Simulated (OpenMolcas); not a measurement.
**OH (SMILES [OH]), step by step**

We compute the energy (UHF/6-31G), then a single-point energy (CASSCF(3,3)/6-31G), then a single-point energy (CASPT2(3,3)/6-31G), then a single-point energy (SC-NEVPT2(3,3)/6-31G), then a single-point energy (MRCI(3,3)/6-31G) of OH. 

The results are computed with OpenMolcas 26.06.

2 further runs of the same task are left out: 2 set aside as unsound or not needed.

**What is known from experiment.**

The best established values for the free radical concern the A ²Σ⁺–X ²Π transition. Comb-referenced laser-induced fluorescence on a cold molecular beam puts the v = 0 origin of A at 971954529.2 MHz for ¹⁶OH and at 973940524.8 MHz for ¹⁶OD, the latter with errors of 0.021 and 0.062 MHz [1]. These are origins of an effective Hamiltonian written in N². The stretch is softer in A than in X, so zero-point energy lowers the origin by roughly 280 cm⁻¹ in OH and 200 cm⁻¹ in OD relative to the difference between the potential minima.

For OD, a fit to earlier term values gives 32528.873 cm⁻¹, counted from the lowest X level [2]. This is about 42 cm⁻¹ above the beam value because the zero of energy differs.

The rotational constants of A (v = 0) are 508601.5809 ± 0.0053 MHz for OH and 271124.841 ± 0.013 MHz for OD [1]. For X (v = 0), a global fit from earlier work gives 555661.4693 and 296158.6891 MHz [1], while another set based on earlier data has 18.5504 and 9.8831 cm⁻¹ [2]. The two OH values differ by about 0.016 cm⁻¹, probably through the form of the Hamiltonian. The spin-orbit constant of X in OH, also from earlier data, is −139.0746 cm⁻¹ [2].

Hyperfine constants of A (v = 0) come from fits that join the beam lines to earlier splittings. For the proton, b_F is 772.077 ± 0.026 MHz and c is 161.732 ± 0.068 MHz; for the deuteron they are 118.468 ± 0.020 and 24.863 ± 0.056 MHz, with eQq₀ = 0.277 ± 0.026 MHz [1]. The ratios of H to D, near 6.5, are those expected from the nuclear moments.

The D ²Σ⁻ state was measured by vacuum-ultraviolet Fourier-transform absorption in discharges through water vapour and helium. Counted from the lowest X level, its v = 0 and v = 1 origins are 81798.3457 ± 0.0084 and 84361.745 ± 0.033 cm⁻¹ in OH, and 81904.8700 ± 0.0092 and 83813.5024 ± 0.0059 cm⁻¹ in OD [2]. The vibrational intervals are thus 2563.40 and 1908.63 cm⁻¹. In OD, B is 8.22893 ± 0.00045 cm⁻¹ for v = 0 and 8.0568 ± 0.0059 cm⁻¹ for v = 1 [2].

Matrix values are less direct. The OH stretch lies at 3548.5 cm⁻¹ in irradiated, carbon-doped solid argon at 10 K [4]. A harmonic frequency for the free radical should be roughly 190 cm⁻¹ higher, mostly through anharmonicity, with some 20 cm⁻¹ due to the matrix. In solid neon at 7 K, OH from photolysed trace water shows sharp lines at 308 and 283 nm [3], which match the 0–0 and 1–0 bands of A–X.

The most doubtful value for structural comparison is B = 15.201 ± 0.014 cm⁻¹ for D (v = 0) in OH, a locally perturbed level fitted with higher-order terms [2]. It is about two per cent below what mass scaling from OD gives.

Sources

[1] "Precision spectra of $A\, ^2\Sigma^+,v'=0 \leftarrow X\, ^2\Pi_{3/2},v''=0,J''=3/2$ transitions in $^{16}$OH and $^{16}$OD" (2018, arXiv:1805.10194)
[2] "High-resolution one-photon absorption spectroscopy of the $D\,{}^2\Sigma^- \leftarrow X\,{}^2\Pi$ system of radical OH and OD" (2017, arXiv:1709.02509)
[3] "Can neutral and ionized PAHs be carriers of the UV extinction bump and the diffuse interstellar bands?" (2011, arXiv:1108.2972)
[4] "Laboratory experiments on the low temperature formation of carbonaceous grains in the ISM" (2017, arXiv:1710.08445)

This is context; the session makes no direct comparison.

**1. The structure to begin with**

The species is OH (2 atoms), meant as a doublet with charge 0. As SMILES, `[OH]`. The O1–H2 distance was set to 1.460 Å, away from the relaxed value.

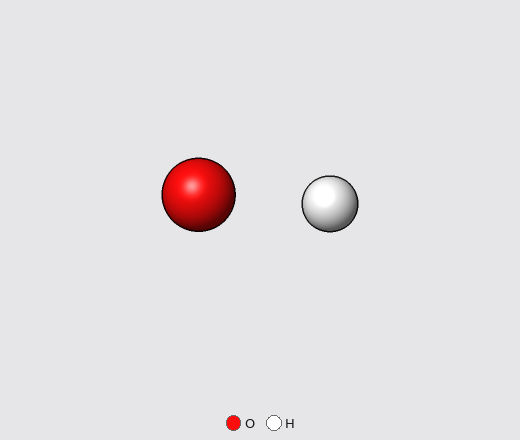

The structure, seen from a chosen angle (oxygen red, hydrogen white).

**2. The energy at UHF/6-31G (run 1)**

step1.inp

```
&gateway
 baslib = $CurrDir
 coord
 2
 angstrom
 O        0.831754      -0.266298       0.429097
 H       -0.415880       0.133150      -0.214550
 basis = 6-31G
 group = NoSym

&seward

&scf
 uhf
 spin = 2
 scramble = 0.25
 prorbitals = 1 1
```

The basis set 6-31G is read from a file made from the Basis Set Exchange's data (not shown).

Run with:

```console
$ export MOLCAS_MEM=1860
$ pymolcas step1.inp > step1.log
```

What it wrote:

```text
--- Start Module: gateway ---
[...]
--- Stop Module: gateway /rc=_RC_ALL_IS_WELL_ ---
--- Start Module: seward ---
[...]
      Basis functions           11
--- Stop Module: seward /rc=_RC_ALL_IS_WELL_ ---
--- Start Module: scf ---
[...]
       Convergence after  19 Iterations
[...]
::    Total SCF energy                                -75.2942885997
[...]
      Total spin, S                                     0.7203621883
[...]
      Total electronic charge=    9.000000
      Total            charge=   -0.000000
[...]
      Dipole Moment (debye):
      Origin of the operator (angstrom)=    0.7578   -0.2426    0.3909
                   X= -9.5325E-01               Y=  3.0521E-01               Z= -4.9178E-01           Total=  1.1152E+00
      Quadrupole Moment (debye*angstrom):
[...]
--- Stop Module: scf /rc=_RC_ALL_IS_WELL_ ---
[...]
```

It took 1.9 s on 1 thread of Arm Neoverse V1, shared host; peak memory 0.37 GiB.

**3. A single-point energy at CASSCF(3,3)/6-31G (run 2)**

step2.input

```
&GATEWAY
  BasLib=$CurrDir
  Coord
  2
  angstrom
  O        0.831754      -0.266298       0.429097
  H       -0.415880       0.133150      -0.214550
  Basis=6-31G
  Group=NoSym

&SEWARD

&RASSCF
  FileOrb=$CurrDir/step1.UnaOrb
  Spin=2
  Nactel=3 0 0
  Inactive=3
  Ras2=3
  OrbListing=Nothing
  OrbAppear=Compact
```

The basis set 6-31G is read from a file made from the Basis Set Exchange's data (not shown).

Run with:

```console
$ export MOLCAS_MEM=1860
$ pymolcas step2.input > step2.log
```

What it wrote:

```text
--- Start Module: gateway ---
[...]
--- Stop Module: gateway /rc=_RC_ALL_IS_WELL_ ---
--- Start Module: seward ---
[...]
      Basis functions           11
--- Stop Module: seward /rc=_RC_ALL_IS_WELL_ ---
--- Start Module: rasscf ---
[...]
      Number of active orbitals                  3
[...]
      Spin quantum number                      0.5
[...]
      Active orbitals                            3
[...]
      Number of CSFs                             8
[...]
      Number of root(s) required                 1
[...]
      Convergence after 10 iterations
[...]
      printout of CI-coefficients larger than  0.05 for root  1
      energy=     -75.331603
      conf/sym  111     Coeff  Weight
             1  2u0  -0.95360 0.90934
             4  udu  -0.11521 0.01327
             6  uud  -0.06652 0.00442
             8  0u2  -0.27011 0.07296
      Natural orbitals and occupation numbers for root  1
      sym 1:   1.836387   1.000000   0.163613
      ************************************************************************************************************************
      *                                                    Final results                                                     *
[...]
::    RASSCF root number  1 Total energy:    -75.33160277
[...]
      Total electronic charge=    9.000000
      Total            charge=   -0.000000
[...]
      Dipole Moment (debye):
      Origin of the operator (angstrom)=    0.7578   -0.2426    0.3909
                   X= -1.1130E+00               Y=  3.5636E-01               Z= -5.7421E-01           Total=  1.3021E+00
      Quadrupole Moment (debye*angstrom):
[...]
--- Stop Module: rasscf /rc=_RC_ALL_IS_WELL_ ---
[...]
```

It took 1.8 s on 1 thread of Arm Neoverse V1, shared host; peak memory 0.37 GiB.

**4. The energy at CASPT2(3,3)/6-31G (run 3)**

step3.input

```
* HO CASPT2
&GATEWAY
BasLib=$CurrDir
Coord
2
angstrom
O        0.831754      -0.266298       0.429097
H       -0.415880       0.133150      -0.214550
Basis=6-31G
Group=NoSym
&SEWARD
&RASSCF
FileOrb=$CurrDir/step2.RasOrb
Spin=2
Nactel=3 0 0
Inactive=3
Ras2=3
OrbListing=Nothing
OrbAppear=Compact
&CASPT2
Imaginary=0.1
Frozen=1
```

The basis set 6-31G is read from a file made from the Basis Set Exchange's data (not shown).

Run with:

```console
$ export MOLCAS_MEM=1860
$ pymolcas step3.input > step3.log
```

What it wrote:

```text
--- Start Module: gateway ---
[...]
--- Stop Module: gateway /rc=_RC_ALL_IS_WELL_ ---
[...]
      Basis functions           11
[...]
--- Start Module: rasscf ---
[...]
      Number of active orbitals                  3
[...]
      Spin quantum number                      0.5
[...]
      Active orbitals                            3
[...]
      Number of CSFs                             8
[...]
      Number of root(s) required                 1
[...]
      Convergence after  4 iterations
[...]
      printout of CI-coefficients larger than  0.05 for root  1
      energy=     -75.331603
      conf/sym  111     Coeff  Weight
             1  2u0  -0.95360 0.90935
             4  udu  -0.11521 0.01327
             6  uud  -0.06652 0.00442
             8  0u2  -0.27011 0.07296
      Natural orbitals and occupation numbers for root  1
      sym 1:   1.836387   1.000000   0.163613
      ************************************************************************************************************************
      *                                                    Final results                                                     *
[...]
::    RASSCF root number  1 Total energy:    -75.33160277
[...]
      Total electronic charge=    9.000000
      Total            charge=   -0.000000
[...]
      Dipole Moment (debye):
      Origin of the operator (angstrom)=    0.7578   -0.2426    0.3909
                   X= -1.1130E+00               Y=  3.5635E-01               Z= -5.7421E-01           Total=  1.3021E+00
      Quadrupole Moment (debye*angstrom):
[...]
--- Stop Module: rasscf /rc=_RC_ALL_IS_WELL_ ---
--- Start Module: caspt2 ---
[...]
 ###    WARNING: User changed nr of frozen orbitals.                         ###
 ###############################################################################
[...]
      E2 (Variational):          -0.0645500038
      Total energy:             -75.3961527704
[...]
      Reference weight:           0.98073
[...]
::    CASPT2 Root  1     Total energy:    -75.39615277
[...]
--- Stop Module: caspt2 /rc=_RC_ALL_IS_WELL_ ---
[...]
```

Wall time 1.8 s (1 thread of Arm Neoverse V1, shared host); peak memory 0.37 GiB.

**5. The energy at SC-NEVPT2(3,3)/6-31G (run 4)**

step4.input

```
&GATEWAY
BASLIB=$CurrDir
COORD
2
angstrom
O        0.831754      -0.266298       0.429097
H       -0.415880       0.133150      -0.214550
BASIS=6-31G
GROUP=NoSym
&SEWARD
&RASSCF
FILEORB=$CurrDir/step2.RasOrb
SPIN=2
NACTEL=3 0 0
INACTIVE=3
RAS2=3
ORBLISTING=Nothing
ORBAPPEAR=Compact
&CASPT2
SC-NEVPT2
FROZEN=1
```

The basis set 6-31G is read from a file made from the Basis Set Exchange's data (not shown).

Run with:

```console
$ export MOLCAS_MEM=1860
$ pymolcas step4.input > step4.log
```

What it wrote:

```text
--- Start Module: gateway ---
[...]
--- Stop Module: gateway /rc=_RC_ALL_IS_WELL_ ---
[...]
      Basis functions           11
[...]
--- Start Module: rasscf ---
[...]
      Number of active orbitals                  3
[...]
      Spin quantum number                      0.5
[...]
      Active orbitals                            3
[...]
      Number of CSFs                             8
[...]
      Number of root(s) required                 1
[...]
      Convergence after  4 iterations
[...]
      printout of CI-coefficients larger than  0.05 for root  1
      energy=     -75.331603
      conf/sym  111     Coeff  Weight
             1  2u0  -0.95360 0.90935
             4  udu  -0.11521 0.01327
             6  uud  -0.06652 0.00442
             8  0u2  -0.27011 0.07296
      Natural orbitals and occupation numbers for root  1
      sym 1:   1.836387   1.000000   0.163613
      ************************************************************************************************************************
      *                                                    Final results                                                     *
[...]
::    RASSCF root number  1 Total energy:    -75.33160277
[...]
      Total electronic charge=    9.000000
      Total            charge=   -0.000000
[...]
      Dipole Moment (debye):
      Origin of the operator (angstrom)=    0.7578   -0.2426    0.3909
                   X= -1.1130E+00               Y=  3.5635E-01               Z= -5.7421E-01           Total=  1.3021E+00
      Quadrupole Moment (debye*angstrom):
[...]
--- Stop Module: rasscf /rc=_RC_ALL_IS_WELL_ ---
--- Start Module: caspt2 ---
[...]
 ###    WARNING: User changed nr of frozen orbitals.                         ###
 ###############################################################################
[...]
      E2 (Variational):          -0.0634509362
[...]
      E2 (Variational):          -0.0632034163
      Total energy:             -75.3948061829
[...]
      Reference weight:           0.98146
[...]
::    SC-NEVPT2 Root  1     Total energy:    -75.39480618
[...]
--- Stop Module: caspt2 /rc=_RC_ALL_IS_WELL_ ---
[...]
```

It took 1.7 s on 1 thread of Arm Neoverse V1, shared host; peak memory 0.37 GiB.

**6. A single-point energy at MRCI(3,3)/6-31G (run 5)**

step5.inp

```
&GATEWAY
 BasLib=$CurrDir
 Coord
 2
 angstrom
 O        0.831754      -0.266298       0.429097
 H       -0.415880       0.133150      -0.214550
 Basis=6-31G
 Group=NoSym

&SEWARD

&RASSCF
 FileOrb=$CurrDir/step2.RasOrb
 Spin=2
 Nactel=3 0 0
 Inactive=3
 Ras2=3
 OrbListing=Nothing
 OrbAppear=Compact

&MOTRA
 LumOrb
 Frozen=1

&GUGA
 Electrons=7
 Spin=2
 Inactive=2
 Active=3
 CIAll=1

&MRCI
 SDCI
```

The basis set 6-31G is read from a file made from the Basis Set Exchange's data (not shown).

Run with:

```console
$ export MOLCAS_MEM=1860
$ pymolcas step5.inp > step5.log
```

What it wrote:

```text
--- Start Module: gateway ---
[...]
--- Stop Module: gateway /rc=_RC_ALL_IS_WELL_ ---
[...]
      Basis functions           11
[...]
      Number of active orbitals                  3
[...]
      Spin quantum number                      0.5
[...]
      Active orbitals                            3
[...]
      Number of CSFs                             8
[...]
      Number of root(s) required                 1
[...]
      Convergence after  4 iterations
[...]
      printout of CI-coefficients larger than  0.05 for root  1
      energy=     -75.331603
      conf/sym  111     Coeff  Weight
             1  2u0  -0.95360 0.90935
             4  udu  -0.11521 0.01327
             6  uud  -0.06652 0.00442
             8  0u2  -0.27011 0.07296
      Natural orbitals and occupation numbers for root  1
      sym 1:   1.836387   1.000000   0.163613
      ************************************************************************************************************************
      *                                                    Final results                                                     *
[...]
::    RASSCF root number  1 Total energy:    -75.33160277
[...]
      Dipole Moment (debye):
      Origin of the operator (angstrom)=    0.7578   -0.2426    0.3909
                   X= -1.1130E+00               Y=  3.5635E-01               Z= -5.7421E-01           Total=  1.3021E+00
      Quadrupole Moment (debye*angstrom):
[...]
      *** WARNING: Default frozen orbitals is overwritten by user input.
      *** Default values:   1
[...]
--- Start Module: guga ---
[...]
--- Stop Module: guga /rc=_RC_ALL_IS_WELL_ ---
--- Start Module: mrci ---
[...]
       (But an ACPF correction will be computed)
       USE THE DEFAULT ACPF G-VALUE GFAC=  0.28571428571428570
[...]
                      CI ENERGY:   -75.40161178
[...]
                ACPF CORRECTION:    -0.00119327
[...]
      Total electronic charge=    9.000000
      Total            charge=   -0.000000
[...]
     ACPF CORRECTION:     -0.00119327
[...]
  CI State   1     Total energy:    -75.40161178     QDav:     -0.00168204     QACPF:     -0.00119327
[...]
--- Stop Module: mrci /rc=_RC_ALL_IS_WELL_ ---
[...]
```

It took 1.9 s on 1 thread of Arm Neoverse V1, shared host; peak memory 0.37 GiB.

**7. Summary of results**

```
                                                   quantity         value
                             run 1, UHF/6-31G: total energy  -75.29429 Eh
                            run 1, UHF/6-31G: dipole moment        1.12 D
       run 1, UHF/6-31G: HOMO energy (highest over α and β)     -13.73 eV
        run 1, UHF/6-31G: LUMO energy (lowest over α and β)       3.18 eV
                                     run 1, UHF/6-31G: ⟨S²⟩         1.239
                     run 2, CASSCF(3,3)/6-31G: total energy  -75.33160 Eh
   run 2, CASSCF(3,3)/6-31G: dipole moment (CASSCF density)        1.30 D
                     run 3, CASPT2(3,3)/6-31G: total energy  -75.39615 Eh
   run 3, CASPT2(3,3)/6-31G: dipole moment (CASSCF density)        1.30 D
                  run 4, SC-NEVPT2(3,3)/6-31G: total energy  -75.39481 Eh
run 4, SC-NEVPT2(3,3)/6-31G: dipole moment (CASSCF density)        1.30 D
                       run 5, MRCI(3,3)/6-31G: total energy  -75.40161 Eh
     run 5, MRCI(3,3)/6-31G: dipole moment (CASSCF density)        1.30 D
```

**Reading.** ⟨S²⟩ (run 1, UHF/6-31G) is 1.24 where a pure doublet has 0.75: the reference is spin-contaminated.
